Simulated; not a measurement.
LaIr$_{3}$B$_{2}$: single-point calculation

System: LaIr$_{3}$B$_{2}$ (P6/mmm, 6 atoms in the cell).
Method: DFT PBEsol, scalar-relativistic, plane waves, PAW, no spin polarisation.

The structure derives from an entry of the Crystallography Open Database. Figures and captions count atoms from 1; the log counts them from 0 in places.

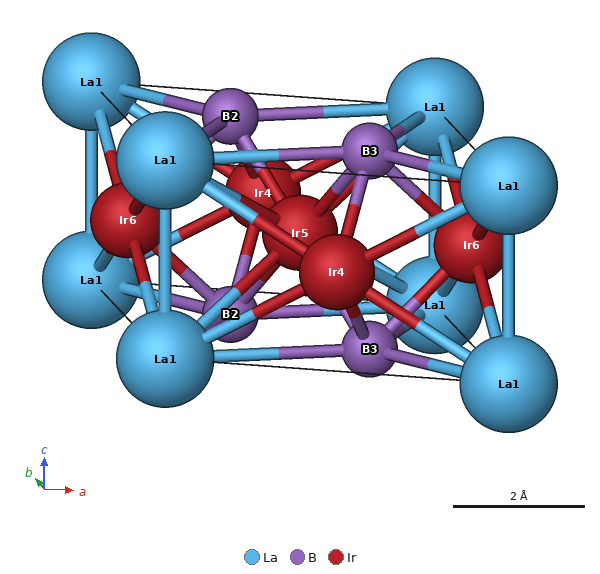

*The input geometry (ball-and-stick view of the cell of the calculation, seen slightly off an axis; atoms are numbered from 1 in the order of the input). An atom can appear more than once, as a periodic image.*

The input:
```yaml
crystal:
  lattice:
    - [5.56141592, 0.0, 0.0]
    - [-2.78070796, 4.81632747, 0.0]
    - [0.0, 0.0, 3.12635223]
  atoms:
    - { symbol: La, position: [0.0, 0.0, 0.0] }
    - { symbol: B, position: [0.3333333333, 0.6666666667, 0.0] }
    - { symbol: B, position: [0.6666666667, 0.3333333333, 0.0] }
    - { symbol: Ir, position: [0.5, 0.0, 0.5] }
    - { symbol: Ir, position: [0.5, 0.5, 0.5] }
    - { symbol: Ir, position: [0.0, 0.5, 0.5] }
basis:
  ecutwfc: 420
kpoints:
  mp_grid: { grid: [6, 6, 6] }
hamiltonian:
  xc: pbesol
scf:
  occupations: { method: gaussian, width: 0.1 }
output:
  forces: true
  stress: true
  eigenvalues: true
```

Run as:
```bash
dft run input.yaml --threads 8 --pin off --max-ram 14336MiB --backend cpu --events-out ev --progress --plain --runs-dir out
```

What the program printed:
```
Engine: dft, x86_64-unknown-linux-gnu
Pseudopotentials: kind: paw
Pseudopotential: La, paw, valence charge 11, recommended cutoff 420 eV (normal), La.paw
Pseudopotential: B, paw, valence charge 3, recommended cutoff 420 eV (normal), B.paw
Pseudopotential: Ir, paw, valence charge 17, recommended cutoff 420 eV (normal), Ir.paw
Functional definition: PBEsol
  exchange = pbesol_x
  correlation = pbesol_c
Crystal: 6 atoms, lattice volume = 83.741 Å³
Basis set: ecut = 420 eV, 1631 PW (Γ), exchange–correlation on 80×80×48 points (8 copies of the dense FFT grid, shifted against one another)
Bands: 41, of which v1, the nominal top of the filled ones, is band 34 counted from 1 (33 counted from 0)
Symmetry: 24 space group operations
Space group: P6/mmm (ITA 191), of the structure as read, at distance tolerance 4.4e-5 Å
k-points: 28 of 216
Non-local potential: La, projectors of the file, l = 0: 3, l = 1: 2, l = 2: 2, l = 3: 3
Non-local potential: B, projectors of the file, l = 0: 2, l = 1: 2, l = 2: 1
Non-local potential: Ir, projectors of the file, l = 0: 3, l = 1: 2, l = 2: 2, l = 3: 1
PAW form: soft (Blöchl's): semilocal exchange-correlation on the pseudo side does not see the compensation charge
PAW frozen core: La, regenerated for the run's functional, and the local potential with it (the file was generated under x = pbe(κ = 0.804, μ = 0.2195149727645171), c = pbe(β = 0.06672455060314922))
PAW frozen core: B, regenerated for the run's functional, and the local potential with it (the file was generated under x = pbe(κ = 0.804, μ = 0.2195149727645171), c = pbe(β = 0.06672455060314922))
PAW frozen core: Ir, regenerated for the run's functional, and the local potential with it (the file was generated under x = pbe(κ = 0.804, μ = 0.2195149727645171), c = pbe(β = 0.06672455060314922))
PAW one-centre angular grid: La, 590 points (default); XC on 64 Gauss nodes
PAW one-centre angular grid: B, 110 points (default); XC on 64 Gauss nodes
PAW one-centre angular grid: Ir, 590 points (default); XC on 64 Gauss nodes
Initial density: superposition of atomic densities (neutral atoms: chi_scale 0, normalization atom), corrected by the library's trained network
Initial wavefunctions: pseudopotential atomic-orbital guess
Functional: x = pbesol(κ = 0.804, μ = 0.12345679012345678), c = pbesol(β = 0.046)
SCF iter   1: F=—  HF=-41867.587305 eV  |F-HF|=—  |Δ(HF+E_count)|=         —  Δρ=6.25e-3  dr2=6.20e-2  ethr=1.77e-3  ⟨swp⟩=4.4  Hψ=3886  notcnv=0
preconditioner: auto → Kerker (q_TF=auto, 2.635 Å⁻¹)  [metal: Δε(μ)=0.003 eV  Ē_g=7.746 eV  σ=0.100 eV  W_gap=0.02  n_scr=32 (ndim 8)  ℏωp=26.3 eV  f_vac=0.000  D(μ)=3.24/eV (n_scr^D=32)]
SCF iter   2: F=—  HF=-41867.580451 eV  |F-HF|=—  |Δ(HF+E_count)|=   6.85e-3  Δρ=2.96e-3  dr2=1.38e-2  ethr=9.11e-5  ⟨swp⟩=2.1  Hψ=2301  notcnv=0  defer=40
SCF iter   3: F=—  HF=-41867.578371 eV  |F-HF|=—  |Δ(HF+E_count)|=   2.08e-3  Δρ=5.88e-4  dr2=5.91e-4  ethr=2.03e-5  ⟨swp⟩=2.0  Hψ=1517  notcnv=0  defer=40
SCF iter   4: F=—  HF=-41867.578231 eV  |F-HF|=—  |Δ(HF+E_count)|=   1.39e-4  Δρ=1.56e-4  dr2=2.44e-5  ethr=8.69e-7  ⟨swp⟩=2.0  Hψ=1980  notcnv=0  defer=40
SCF iter   5: F=—  HF=-41867.578220 eV  |F-HF|=—  |Δ(HF+E_count)|=   1.12e-5  Δρ=3.57e-5  dr2=1.55e-6  ethr=3.58e-8  ⟨swp⟩=2.2  Hψ=1707  notcnv=0  defer=42
SCF iter   6: F=-41867.578219 eV  HF=-41867.578219 eV  |F-HF|=4.30e-8  |Δ(HF+E_count)|=   3.99e-7  Δρ=7.63e-6  dr2=8.50e-8  ethr=1.47e-10  ⟨swp⟩=9.1  Hψ=5986  notcnv=0
SCF 1 converged in 6 iterations: F = -41867.578219 eV  dr2 = 8.50e-8
  greatest PAW one-centre occupation: 1.000 electrons in one spin orbital (limit 2), on the Ir atom at site 5 (counted from 0), in its partial waves of l = 0
```

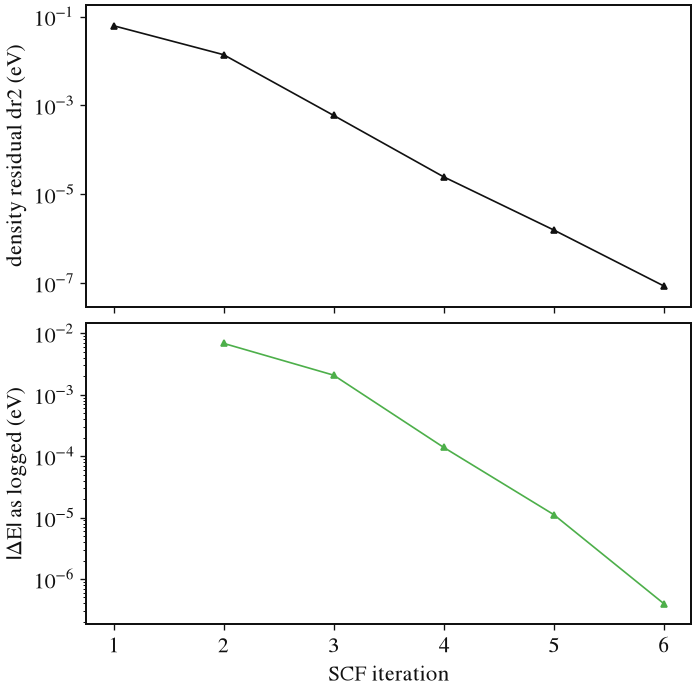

*Convergence of the self-consistent field: density residual dr2 and size of the energy change against the SCF iteration.*

The residual falls at every step.

```
SCF converged after 6 iterations
Free energy (F): -41867.578219 eV
Harris-Foulkes:  -41867.578219 eV  (|F-HF|=4.30e-8)
Internal energy: -41867.563520 eV  (E = F + TS)
E sigma→0 (E₀):  -41867.570870 eV
Entropy (-TS):   -0.014699 eV (-2.450 meV/atom)
Fermi energy:    19.470034 eV
--- Per-component energies (eV) ---
  E_band       = -423.315216
  E_kinetic    = 2159.478996
  E_local      = -4873.506521  (includes V_loc(G=0)·N_el)
  E_nonlocal   = 348.678908
  E_hartree    = 1921.250020
  E_xc         = -1003.520740
  E_vxc        = -1124.857872  (∫ρ·V_xc dr)
  E_paw        = -32747.064208  (= ΣΔE_a)
  E_vpaw       = -775.603106  (= ΣTr[D̂ρ^β])
  E_aug_tail   = 0.000168  (compensation charges beyond the density's cutoff)
  E_ewald      = -7673.874930
  E_core_change = 0.994786  (= ΣΔE_core)
  E_smearing   = -0.014699  (= −TS)
  E_closure    = -0.000000  (closes the sum)
  Σ components = -41867.578219   (vs F -41867.578219, Δ=0.00e0)
--- Forces (eV/Å), atoms counted from 1 ---
  atom   1  La     0.00000000     0.00000000     0.00000000
  atom   2  B     -0.00000000     0.00000000     0.00000000
  atom   3  B     -0.00000000    -0.00000000     0.00000000
  atom   4  Ir     0.00000000    -0.00000000     0.00000000
  atom   5  Ir    -0.00000000    -0.00000000     0.00000000
  atom   6  Ir     0.00000000     0.00000000     0.00000000
  max |Σ_I F_I| component: 4.63e-17 eV/Å
--- Stress (GPa, compression-positive) ---
       -6.244995       0.000000       0.000000
       -0.000000      -6.244995       0.000000
        0.000000       0.000000      -3.937301
  P = ⅓ Tr σ = -5.4758 GPa (-54.758 kbar)
--- Band table (eV; the first three rows and the last of 28) ---
  k-point 0: bands = ["-72.8519", "-72.8274", "-72.8274", "-30.2327", "-29.8690", "-29.8690", "-29.7150", "-29.6629", "-29.6629", "-29.4817", "-29.4817", "-29.3569", "-12.7122", "3.4661", "3.4661", "4.8818", "7.6637", "12.0682", "12.0682", "12.7023", "13.2554", "13.5166", "14.5636", "14.8329", "14.8329", "16.6002", "16.6002", "17.5977", "17.5977", "18.4593", "18.4593", "18.7974", "18.8243", "18.8243", "20.1081", "20.1215", "20.5508", "21.6035", "21.6035", "21.8750", "21.8750"]
  k-point 1: bands = ["-72.8512", "-72.8267", "-72.8267", "-30.2299", "-29.8665", "-29.8665", "-29.7404", "-29.6867", "-29.6867", "-29.4796", "-29.4796", "-29.3552", "-12.6023", "3.5564", "3.5564", "3.9612", "8.1332", "11.3783", "12.6205", "12.6205", "13.4296", "14.7227", "15.0889", "15.0970", "15.0970", "15.6006", "15.6006", "17.7043", "17.7043", "17.9029", "17.9029", "18.4148", "19.6123", "19.7622", "19.7622", "20.5651", "21.0916", "21.6560", "21.6560", "21.7442", "21.7442"]
  k-point 2: bands = ["-72.8498", "-72.8253", "-72.8253", "-30.2243", "-29.8614", "-29.8614", "-29.7908", "-29.7342", "-29.7342", "-29.4754", "-29.4754", "-29.3517", "-12.3695", "2.4658", "3.7440", "3.7440", "9.3240", "10.3066", "12.8885", "13.8491", "13.8491", "14.4963", "14.4963", "15.7465", "15.9369", "15.9369", "16.0934", "17.4115", "17.4115", "17.7847", "17.9325", "17.9325", "18.8926", "18.8926", "19.0097", "20.5940", "20.7291", "20.7291", "22.0057", "22.4409", "22.4409"]
  k-point 27: bands = ["-72.8368", "-72.8368", "-72.8246", "-30.0298", "-30.0298", "-29.8235", "-29.7868", "-29.7868", "-29.7579", "-29.5106", "-29.4251", "-29.4251", "-12.2493", "1.9006", "3.8833", "3.8833", "10.8737", "10.8737", "12.3677", "12.3677", "14.1003", "14.9384", "14.9564", "14.9564", "15.3633", "15.3633", "15.4133", "17.4888", "17.4888", "17.8014", "17.8014", "17.9739", "19.0898", "19.1858", "19.1858", "19.3136", "20.7070", "21.9286", "21.9286", "22.4049", "22.4484"]
```

Results in brief:

- outcome: converged
- space group (tolerance 0.01 Å): P6/mmm (191)
- electrons treated: 68
- free energy: −41867.5782 eV
- Fermi energy: 19.470 eV
- gap on the k-point mesh: none (metallic)
- pressure: −5.48 GPa
- largest force (length of the vector): under 0.001 eV/Å
- hardware: 8 threads of Intel Xeon @ 2.90GHz (Ice Lake), 32 GiB of memory available, shared host
- wall time: 0.83 s (CPU time 4.6 s)
- peak memory: 0.62 GiB

Spin–orbit coupling is left out, which matters for Ir. The cell is under a tension of 5.5 GPa at this level, so it is not at its equilibrium volume.
